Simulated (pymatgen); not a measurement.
# BaCu₂As₂ seen with X-rays and with neutrons

BaCu₂As₂, tetragonal, space group I4/mmm (No. 139); a = 4.233 Å and c = 11.667 Å (computed by DFT). Both patterns were computed from this one structure by kinematic theory, for Co Kα radiation (1.7903 Å) and neutrons of 1 Å (nuclear scattering alone). The axis Q = 4π sin θ/λ doesn’t depend on the wavelength, so lines of the same planes stand at the same place.

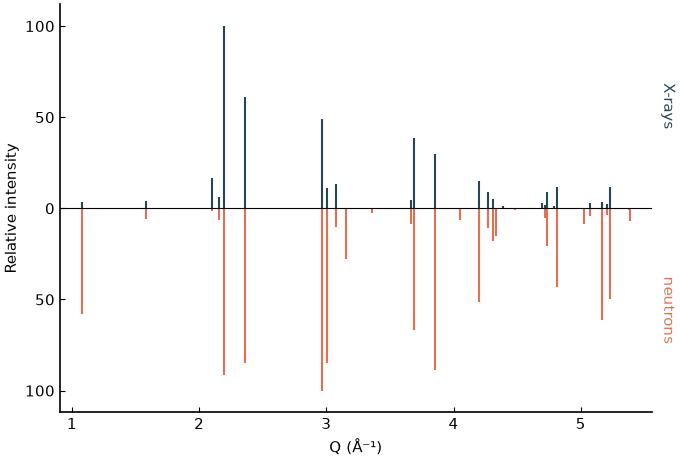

In the range that both cover, (103) (d = 2.864 Å) is the strongest line with X-rays and (200) (d = 2.117 Å) with neutrons. (114) goes from 11 % with X-rays to 85 % with neutrons. X-rays scatter from electrons, so Ba with 56 of them outweighs Cu with 29, and the atoms' scattering falls off towards high Q. Neutrons scatter from nuclei, without such a fall-off, and with scattering lengths that have nothing to do with the number of electrons: 5.1 fm for Ba, 6.6 fm for As and 7.7 fm for Cu. The X-ray pattern was computed with B factors of 0.4 to 0.5 Å², the neutron pattern with the atoms at rest. Both patterns are scaled to their strongest line in the range shown, and some weak lines are left out.

What the underlying runs cost (pymatgen, BaCu2As2), all on 1 thread of Arm Neoverse V1, shared host:

| run | wall time |
| --- | --- |
| X-ray powder pattern | 1.4 s |
| neutron powder pattern | 1.4 s |
